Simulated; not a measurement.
# Cu on the Mg site in MgF₂: how the atoms around it move

Cu on the Mg site in MgF₂, a crystal with space group P4₂/mnm: charge state +1, in a supercell of 72 atoms whose total spin moment was set to 2 μB. The atoms were relaxed with PBEsol.

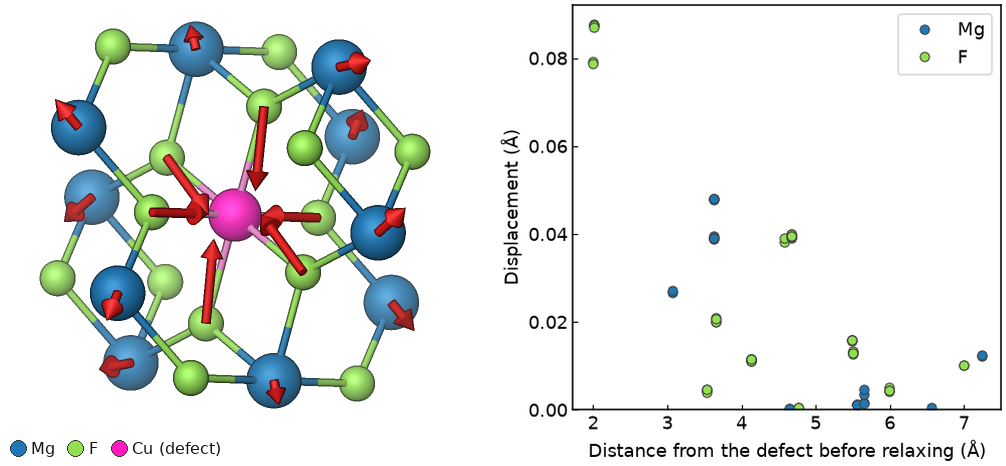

Left: the surroundings of the defect before relaxing, with arrows 17 times as long as the displacements. Right: how far each other atom moves.

The nearest neighbours of the Cu atom are six F. Their distance from it shrinks from 2.00 to 1.92 Å on average. The largest displacement of another atom is 0.09 Å; beyond 4.6 Å, half the shortest distance between a defect and its periodic image, no atom moves by more than 0.05 Å.

The run (relaxation of atoms, PBEsol, spin-polarised, Mg23CuF48, 72 atoms, charge +1, k-mesh 1×1×1, cutoff 420 eV) took 2.8 min on 4 threads of Arm Neoverse V1, shared host.
